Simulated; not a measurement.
# C$_{4}$H$_{5}$F: single-point calculation

System: C$_{4}$H$_{5}$F, multiplicity 5.
Method: UKS PBE0-DH/def2-SVP.

Some settings of this run were made unusual or wrong on purpose. The geometry comes from this level: PBE0-D4/def2-TZVP.

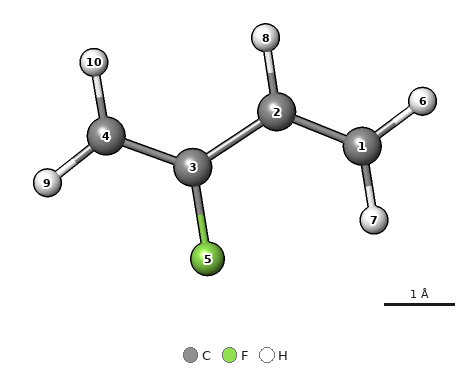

*The input geometry (ball-and-stick view, seen on its broad side; atoms are numbered from 1 in the order of the input).*

Bond lengths as drawn: C–C 1.33 to 1.45 Å, C–F 1.34 Å and C–H 1.08 to 1.09 Å.

**Outcome**

- outcome: converged
- total energy: −6921.7114 eV
- mean-field energy: −6919.1448 eV
- ⟨S²⟩: 6.018
- SCF solution under orbital rotations: stable
- hardware: 4 threads of Arm Neoverse V1, 23 GiB of memory available, shared host
- wall time: 1.7 s (CPU time 6.1 s)
- peak memory: 0.46 GiB

The input was spoiled on purpose: spin. The program still converged, but the numbers can't be taken as results for the intended system.

**The input**
```yaml
crystal:
  periodic: [false, false, false]
  atoms:
    - {symbol: C, position_ang: [-1.447511, -0.655131, -0.905222]}
    - {symbol: C, position_ang: [-0.641107, -0.356347, 0.109252]}
    - {symbol: C, position_ang: [0.630242, 0.322771, -0.033113]}
    - {symbol: C, position_ang: [1.465576, 0.640533, 0.948772]}
    - {symbol: F, position_ang: [0.950524, 0.640592, -1.297464]}
    - {symbol: H, position_ang: [-2.387916, -1.164806, -0.738480]}
    - {symbol: H, position_ang: [-1.188060, -0.398202, -1.924862]}
    - {symbol: H, position_ang: [-0.909447, -0.617725, 1.127548]}
    - {symbol: H, position_ang: [2.397872, 1.150018, 0.748055]}
    - {symbol: H, position_ang: [1.212825, 0.387197, 1.968413]}
basis:
  gaussian: {orbitals: def2-SVP}
magnetization: {spin_polarized: true, initial_magnetization: 4}
hamiltonian: {xc: {name: PBE0-DH}}
```

Command:
```bash
dft run in.yaml --threads 4 --pin off --events-out ev --progress --plain --max-ram 10444MiB
```

**The program's output**
```
Functional definition: PBE0-DH
  name "PBE0-DH"
  cite "Brémond & Adamo, J. Chem. Phys. 135, 024106 (2011) doi:10.1063/1.3604569"
  cite "Perdew, Burke & Ernzerhof, Phys. Rev. Lett. 77, 3865 (1996) doi:10.1103/PhysRevLett.77.3865"
  parameter a = 1/2
  parameter c = 1/8
  exchange = (1 - a)*pbe_x + a*exact_x
  correlation = (1 - c)*pbe_c + c*(mp2_os + mp2_ss)
969 factors; integrals over basis functions are off by at most 1.3e-3 eV
mean field evaluation 1: about -6915.4438 eV, gradient 2.5e1 eV
mean field evaluation 2: about -6915.5309 eV, gradient 2.4e1 eV
mean field evaluation 4: about -6919.0265 eV, gradient 3.9e0 eV
mean field evaluation 8: about -6919.1384 eV, gradient 5.6e-1 eV
mean field evaluation 16: about -6919.1447 eV, gradient 5.1e-4 eV
mean field -6919.14474486 eV, -254.2738794090 hartree, gradient 6.9e-6 eV, S^2 6.018272; 0 other end points of the search recorded, 0 dependent functions left out
5 core orbitals not correlated: weight in the atoms' cores, before any rotation towards them, 1.000 or more for the frozen orbitals, at most 0.000 for the correlated occupied ones
reference -6919.14476081 eV, -254.2738799951 hartree; 16, 12 occupied and 74, 78 virtual orbitals, 969 factors
second order -20.53288958 eV of doubles, -0.00000000 eV of singles
Total energy: -6921.71137201 eV, -254.3682012169 hartree
```
